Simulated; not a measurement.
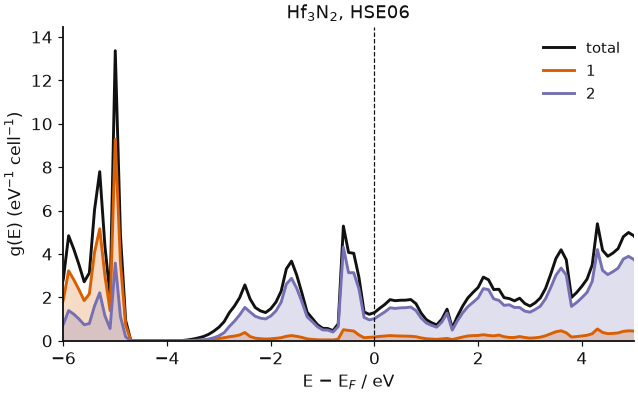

Density of states. Energies are counted from the Fermi level. The partial curves are projected on Löwdin-orthogonalised atomic shells.

System: Hf$_{3}$N$_{2}$, space group R3m (No. 160), 5 atoms in the cell, Hf3N2 type; a = 8.16 Å, b = 8.16 Å, c = 8.16 Å, α = 22.57°, β = 22.57°, γ = 22.57°.

DFT HSE06, scalar-relativistic, plane waves, PAW, no spin polarisation, 6×6×6 k mesh, 420 eV cutoff.

> The numbered curves are projections. Which is which? The candidates: Hf 5d, N 2p.

1 is N 2p; 2 is Hf 5d.

> Metal or insulator, and how many states lie at the Fermi level?

It is a metal. The density of states at the Fermi level isn't well fixed here: it changes fast, and within 0.3 eV it runs from 1.2 to 2.9 per eV and cell.

Spin-orbit coupling is left out, which matters for Hf.

Time and hardware: the HSE06 single point behind this (5 atoms in its input) took 1.9 min on 4 threads of Arm Neoverse V1, with a peak memory of 3 GiB. The host was shared with other jobs. The program was a development build.
